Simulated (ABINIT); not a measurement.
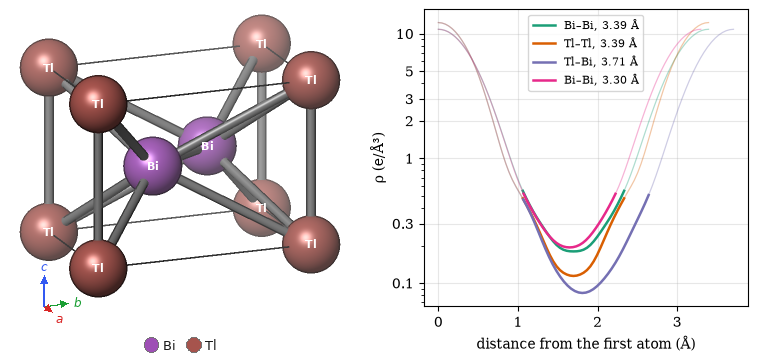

Figure 1: TlBi2. Valence charge density (pseudo) along straight lines between neighbouring atoms. Thin, pale parts lie inside the atomic spheres. The structure is drawn too.

Space group P6/mmm; a structure from a database of computed crystals, not necessarily the ambient phase.

All numbers below come from ABINIT Kohn-Sham DFT of a periodic cell, PBE, JTH PAW PBE v2.0 in ABINIT.

In a PAW calculation such maps are meaningful between the atoms, not at the nuclei.

Q: What can be read from the curves?

A: Bi–Bi (3.39 Å): ρ at the midpoint is about 0.18 e/Å³.
Tl–Tl (3.39 Å): ρ at the midpoint is about 0.11 e/Å³.
Tl–Bi (3.71 Å): the density is about 0.08 e/Å³ at the midpoint.
Bi–Bi (3.30 Å): ρ is about 0.19 e/Å³ halfway.

The PBE single point behind this (3 atoms in its input) needed 13 s on one thread of Arm Neoverse V1. Command: `abinit run.abi > log 2>&1`. The host was shared with other jobs.
